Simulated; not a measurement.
# Charge states of V_N in AlN

An N vacancy (V_N) in AlN (P6₃mc), in a supercell of 72 atoms. The total energies were computed with r²SCAN. Zero on the horizontal axis is the valence edge.

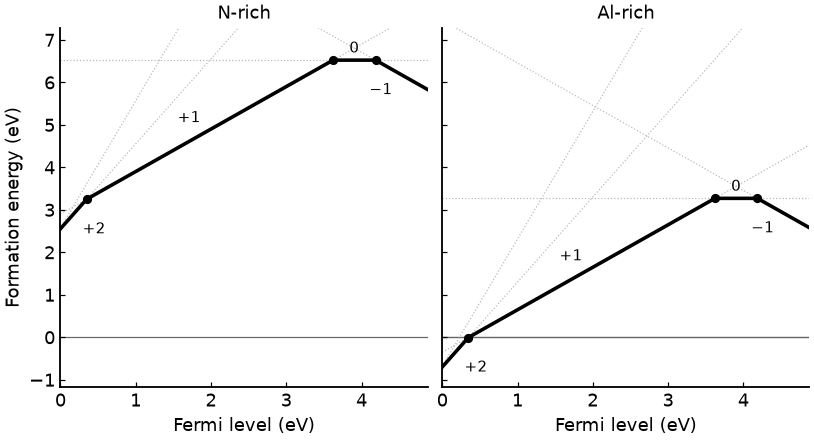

As the Fermi level rises through the gap, the lowest state goes +2 → +1 → 0 → −1. The transition levels are ε(+2/+1) = 0.35 eV, ε(+1/0) = 3.62 eV and ε(0/−1) = 4.19 eV, counted from the valence edge. ε(+3/+2) lies less than 0.2 eV outside the gap, too little to rule it out inside. Going from N-rich to Al-rich conditions lowers all formation energies by 3.25 eV and leaves the transition levels where they are. Dotted lines continue the other charge states. Under Al-rich conditions the energy falls below zero for some positions of the Fermi level, where the crystal would take up the defect by itself. Compounds other than the host aren't considered in these limits. Charge states from +3 to −1 were run. The corrections for finite cell size reach 1.73 eV. The gap is 4.88 eV in r²SCAN, as a rule still less than the measured one.

Measured cost of this study's runs, whether or not they are used above, all on 4 threads of Intel Xeon Platinum 8259CL at 2.50GHz (Skylake/Cascade Lake), shared host:

| run | level | formula | atoms | charge | k-mesh | cutoff | runs | wall time |
| --- | --- | --- | --- | --- | --- | --- | --- | --- |
| relaxation of atoms | r2SCAN | Al36N35 | 71 | -1 to +3 | 1×1×1 | 500 eV | 3 | 99 s to 3.5 min each |
| relaxation of atoms | r2SCAN, spin-polarised | Al36N35 | 71 | -1 to +2 | 1×1×1 | 500 eV | 3 | 5.5 to 7.2 min each |
| relaxation of atoms and bands | r2SCAN | AlN | 8 | 0 | 3×3×1 | 500 eV | 1 | 16 s |
| SCF, from a saved state | r2SCAN | Al36N35 | 71 | -1 to +3 | 2×2×2 | 500 eV | 3 | 84 s to 1.7 min each |
| SCF, from a saved state | r2SCAN, spin-polarised | Al36N35 | 71 | 0 | 2×2×2 | 500 eV | 5 | 3.7 to 30 min each |
| SCF and fields at the nuclei, from a saved state | r2SCAN, spin-polarised | Al36N35 | 71 | -1 to +2 | 2×2×2 | 500 eV | 3 | 3.6 to 4 min each |
| SCF and bands | r2SCAN | AlN | 8 | 0 | 6×6×2 | 500 eV | 1 | 11 s |
| place-levels (post-processing) | r2SCAN | Al36N35 | 71 | 0 | – | – | 1 | 1.8 s |

Each time is that of one step. Some steps read the files of earlier runs, which need not all be listed here.
